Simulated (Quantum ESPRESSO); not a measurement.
# Band structure of ScAl₃

ScAl₃ in the cubic space group Pm3̄m; a = 4.088 Å. The bands below were calculated in Quantum ESPRESSO with the PBEsol functional (a plane-wave cutoff of 544 eV and 10 × 10 × 10 k-points). Zero is the Fermi level.

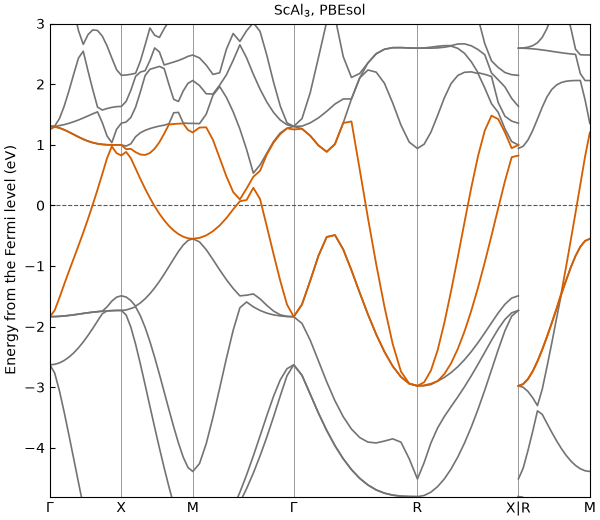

There is no gap: two bands pass through the Fermi level on the path. The lowest of them runs from −2.98 eV at R to 0.97 eV between X and Γ (about 13 % of the way from X). Another, higher up, runs from −2.98 eV at R to 1.48 eV between X and R (about 27 % of the way from X).

Measured cost of this study's runs, whether or not they are used above (Quantum ESPRESSO's pw.x, PBEsol, ScAl3, 4 atoms, cutoff 544.2 eV), all on 4 MPI ranks of Arm Neoverse V1, shared host:

| run | k-mesh | wall time |
| --- | --- | --- |
| SCF | 10×10×10 | 6.9 s |
| bands at fixed density | – | 9.3 s |

Each time is that of one step. Some steps read the files of earlier runs, which need not all be listed here.

[This study's Quantum ESPRESSO runs used version 7.5.]
